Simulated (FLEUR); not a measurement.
## EuZn: one coupling from two orders, and a test

Aim: get Heisenberg couplings of EuZn from the energies of collinear orders, with pencil and paper, and test them on an order left out of the fit.

Method: PBE with U = 6.7 eV, J = 0.7 eV on Eu f; all-electron FLAPW, Dirac cores, scalar-relativistic bands, in FLEUR MaX-R8.1.

### 1. Starting point

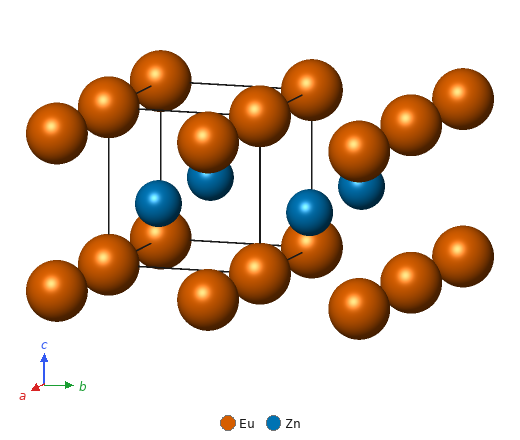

Start, viewed slightly off an axis; europium orange, zinc blue. 2×2×1 cells are drawn. Some periodic images of atoms are drawn too.

### 2. The parallel order

All energies count from this run. The U counters the self-interaction that shrinks the moments of a localised shell.

The file n_mmp_mat seeds the f occupations with whole cubic orbitals by Hund's first rule, so that the U acts from the first pass. inpgen writes inp.xml from crystal.txt; cutoffs, mixing, functional, smearing and local orbitals are then set in the file. The k list default-1 (kpts.xml, not shown) is a Γ-centred 6×6×6 mesh; where the ranks do not divide the number of points, some are split in two of half the weight.

inp.xml

```
<?xml version="1.0" encoding="UTF-8" standalone="no"?>
<fleurInput fleurInputVersion="0.39">
   <comment>
      EuZn
   </comment>
   <calculationSetup>
      <cutoffs Kmax="3.6" Gmax="10.8" GmaxXC="10.8" numbands="0"/>
      <scfLoop itmax="130" minDistance="0.0001" maxIterBroyd="15" imix="Anderson" alpha="0.05" precondParam="0.0" spinf="2.0" sdNocoIR="T"/>
      <coreElectrons ctail="T" frcor="F" kcrel="0" coretail_lmax="0"/>
      <xcFunctional name="pbe" relativisticCorrections="F"/>
      <magnetism jspins="2"/>
      <soc l_soc="F" theta="0.0" phi="0.0" spav="F"/>
      <expertModes spex="0" secvar="F"/>
      <geometryOptimization l_f="F" forcealpha="1.0" forcemix="BFGS" epsdisp="0.00001" epsforce="0.00001"/>
      <ldaU l_linMix="F" mixParam="0.05" spinf="1.0"/>
   </calculationSetup>
   <cell>
      <bzIntegration valenceElectrons="29.0" mode="hist" fermiSmearingEnergy="0.00110248">
         <kPointListSelection listName="default-1"/>
         <xi:include xmlns:xi="http://www.w3.org/2001/XInclude" href="kpts.xml"> </xi:include>
      </bzIntegration>
      <xi:include xmlns:xi="http://www.w3.org/2001/XInclude" href="sym.xml"> </xi:include>
      <bulkLattice scale="1.0">
         <bravaisMatrix>
            <row-1>    7.1960770824767994     0.0000000000000000     0.0000000000000000</row-1>
            <row-2>    0.0000000000000000     7.1960770824767994     0.0000000000000000</row-2>
            <row-3>    0.0000000000000000     0.0000000000000000     7.1960770824767994</row-3>
         </bravaisMatrix>
      </bulkLattice>
   </cell>
   <atomSpecies>
      <species name="Europium (7.000" element="Eu" atomicNumber="63">
         <mtSphere radius="2.8" gridPoints="925" logIncrement="0.014"/>
         <atomicCutoffs lmax="10" lnonsphr="8"/>
         <electronConfig flipSpins="F">
            <coreConfig>(1s1/2) (2s1/2) (2p1/2) (2p3/2) (3s1/2) (3p1/2) (3p3/2) (4s1/2) (3d3/2) (3d5/2) (4p1/2) (4p3/2) (4d3/2) (4d5/2)</coreConfig>
            <valenceConfig>(5s1/2) (5p1/2) (5p3/2) (6s1/2) (4f5/2) (4f7/2)</valenceConfig>
            <stateOccupation state="(4f5/2)" spinUp="3.0" spinDown="0.0"/>
            <stateOccupation state="(4f7/2)" spinUp="4.0" spinDown="0.0"/>
         </electronConfig>
         <energyParameters s="6" p="6" d="5" f="4"/>
         <ldaU l="3" U="6.7" J="0.7" l_amf="F"/>
         <lo type="SCLO" l="0" n="5" eDeriv="0"/>
         <lo type="SCLO" l="1" n="5" eDeriv="0"/>
      </species>
      <species name="Zinc (Zn)" element="Zn" atomicNumber="30">
         <mtSphere radius="2.8" gridPoints="925" logIncrement="0.014"/>
         <atomicCutoffs lmax="10" lnonsphr="8"/>
         <electronConfig flipSpins="F">
            <coreConfig>(1s1/2) (2s1/2) (2p1/2) (2p3/2) (3s1/2) (3p1/2) (3p3/2)</coreConfig>
            <valenceConfig>(4s1/2) (3d3/2) (3d5/2)</valenceConfig>
         </electronConfig>
         <energyParameters s="4" p="4" d="3" f="4"/>
      </species>
   </atomSpecies>
   <atomGroups>
      <atomGroup species="Europium (7.000">
         <relPos label="                   1">.0000000000 .0000000000 .0000000000</relPos>
         <force calculate="T" relaxXYZ="TTT"/>
      </atomGroup>
      <atomGroup species="Zinc (Zn)">
         <relPos label="                   2">1.000/2.000 1.000/2.000 1.000/2.000</relPos>
         <force calculate="T" relaxXYZ="TTT"/>
      </atomGroup>
   </atomGroups>
   <output dos="F" band="F" slice="F">
      <bandDOS minEnergy="-.5*Htr" maxEnergy="0.5*Htr" sigma="0.015" storeEVData="T"/>
      <plotting iplot="0" polar="F">
         <plot TwoD="T" vec1="  1.0  0.0  0.0" vec2="  0.0  1.0  0.0" vec3="  0.0  0.0  1.0" zero="  0.0  0.0  0.0" file="plot"/>
      </plotting>
      <moessbauerParams electricFieldGradient="F" isomerShift="F" coreHyperfine="F" valenceHyperfine="F"/>
   </output>
</fleurInput>
```

crystal.txt

```
EuZn
&input film=F cartesian=F /
3.80800000000  0.00000000000  0.00000000000
0.00000000000  3.80800000000  0.00000000000
0.00000000000  0.00000000000  3.80800000000
1.8897261246
1.0 1.0 1.0

2
63 0.00000000000  0.00000000000  0.00000000000 : 7.000
30 0.50000000000  0.50000000000  0.50000000000

&kpt div1=6 div2=6 div3=6 gamma=T /
```

Started as:

```console
$ OMP_NUM_THREADS=1 inpgen -f crystal.txt > inpgen.log  # inp.xml is then edited as shown
$ OMP_NUM_THREADS=1 mpirun -n 2 fleur_MPI > fleur.log
```

Output:

```text
Welcome to FLEUR        (www.flapw.de)
      MaX-Release 8.1          (www.max-centre.eu)

 ========== k-point set info ==========
 Selected k-point list: default-1
 k-point list type: mesh
 6 x 6 x 6
 Number of k points: 20

 [... set-up left out ...]
 Iteration:     1   Distance:       5.33381720 me/bohr^3
 Iteration:     2   Distance:       4.45681843 me/bohr^3
 Iteration:     3   Distance:       2.43683285 me/bohr^3
 Iteration:     4   Distance:       1.44780602 me/bohr^3
 Iteration:     5   Distance:       0.73840164 me/bohr^3
[...]
[... left out ...]
            <freeEnergy value="-12648.6160085842"/>
            <extrapolationTo0K value="-12648.6159700345"/>
         </totalEnergy>
         [... left out ...]
         <ldaUDensityMatrixConvergence>
            <distance spin="1" distance="0.000001"/>
            <distance spin="2" distance="0.000000"/>
         </ldaUDensityMatrixConvergence>
         <densityConvergence units="me/bohr^3">
            <chargeDensity spin="1" distance="0.0000218870"/>
            <chargeDensity spin="2" distance="0.0000197231"/>
            <overallChargeDensity distance="0.0000315378"/>
            <spinDensity distance="0.0000272295"/>
         </densityConvergence>
      </iteration>
```

Run time: 19 s. Hardware: 2 MPI ranks of Arm Neoverse V1, shared host; peak memory 0.16 GiB; 38 s of CPU time.

Spin moment in the muffin-tin sphere by atom:

```
atom  spin moment in the muffin-tin sphere (μB)
 Eu1                                       6.95
 Zn2                                      -0.01
```

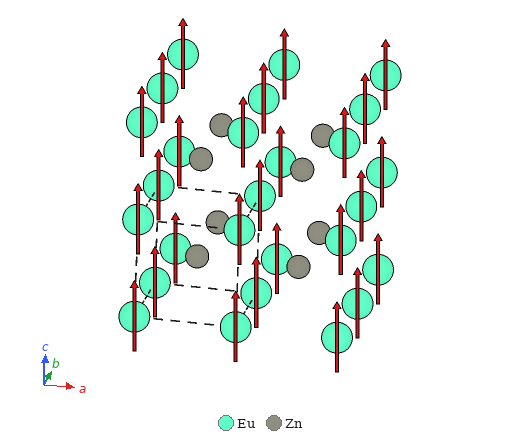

Spin moment in the muffin-tin sphere as arrows, the longest 6.95 μB. Up and down stand for the sign. Arrows give size and sign along the axis of quantisation, drawn up and down the page. 2×2×2 cells are drawn. Some periodic images of atoms are drawn too.

Read from the output:

| Quantity | Value |
| --- | --- |
| free energy | -344186.3757 eV |
| program's band gap on this mesh (in a metal only a level spacing) | 0 eV |
| magnetization | 7.057 μB |
| final state | ferromagnetic |

After 17 cycles the largest moment stands at 6.95 μB.

### 3. The orders used for the fit

The other orders were run with the same settings, on meshes that hold the same points. Free energies are divided by the number of Eu atoms; q is in fractions of the reciprocal vectors of the first run's cell.

```csv
order,atoms,mesh,free energy (eV),eV per Eu,largest moment (μB)
F +,2,6×6×6,-344186.3757,-344186.3757,6.95
"AF q=(0,1/2,1/2) +-",4,6×3×6,-688372.7890,-344186.3945,7.00
```

### 4. Counting neighbours

With E = −Σ J e_i·e_j over ordered pairs of unit vectors, turning a neighbour from parallel to opposed costs 2J a Eu atom. So an order lies 2 Σ n J over the parallel one, n being the opposed neighbours in each shell.

```
shell  distance (Å)  neighbours  opposed in AF q=(0,1/2,1/2) +-  opposed in AF q=(1/2,1/2,1/2) +-
   J1          3.81           6                               4                                 6
   J2          5.39          12                               8                                 0
```

Only J1 is kept.

### 5. Solving

```
2 × 4 × J1 = -18.8 meV    (AF q=(0,1/2,1/2) +-)
J1 = -2.35 meV
```

### 6. The test

The couplings now give the orders that were left out:

```
2 × 6 × (-2.35) = -28.2 meV    (AF q=(1/2,1/2,1/2) +-)
```

The runs themselves:

| order | atoms | mesh | free energy (eV) | eV per Eu | largest moment (μB) | over the parallel order (meV) | foretold (meV) |
| --- | --- | --- | --- | --- | --- | --- | --- |
| AF q=(1/2,1/2,1/2) +- | 4 | 3×6×6 | -688372.7580 | -344186.3790 | 6.97 | -3.3 | -28.2 |

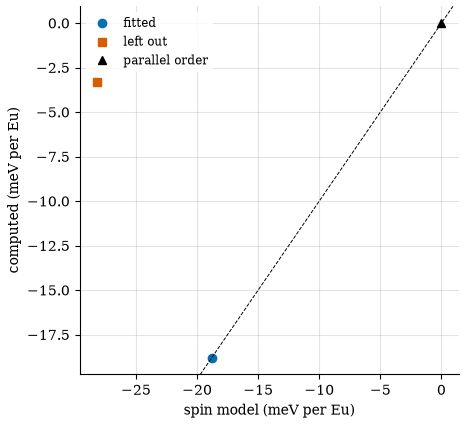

Computed energies of the orders against the model; the dashed line marks agreement.

### 7. One more shell

One try is to add the next shell, though changing moments can also cause the miss. Both differences then fix both couplings, and no order is left for a test.

```
2 × 4 × J1 + 2 × 8 × J2 = -18.8 meV    (AF q=(0,1/2,1/2) +-)
2 × 6 × J1 = -3.3 meV    (AF q=(1/2,1/2,1/2) +-)
J1 = -0.27 meV
J2 = -1.04 meV
```

### 8. What came out

| Item | Value |
| --- | --- |
| effective coupling of the reversed pairs, counted on J1 (Eu–Eu at 3.81 Å) | -2.35 meV |
| largest miss on the orders left out | 25 meV |
| J1 with two shells | -0.27 meV |
| J2 with two shells | -1.04 meV |

What this shows: The model misses the order left out by 25 meV, 132 % of the largest distance from the parallel order, so it fails: these couplings alone don't describe the crystal. With the next shell added the couplings are J1 = -0.27 and J2 = -1.04 meV, untested. The largest moments of the orders differ by 0.74 % of the greatest. One difference fixes one number: it sums all reversed shells and need not be the coupling of the nearest one, even in sign. The f shell is half filled, so the spin-only picture is fair.

[Logs and program files are shortened in this print: banners, set-up blocks, solver, clock and traceback lines can be left out without a mark of their own.]

[Logs are printed without paths, hosts, clocks, repeated set-up lines and the standing remarks that a program may print on its own settings, such as how far it seeks lower states.]

[Hosts, paths, dates, database ids (printed as entryN), source tags and the programs' standing remarks are cut or masked in the printed files.]

[Where a cell is said to come from a database of computed structures, the database is the Materials Project.]
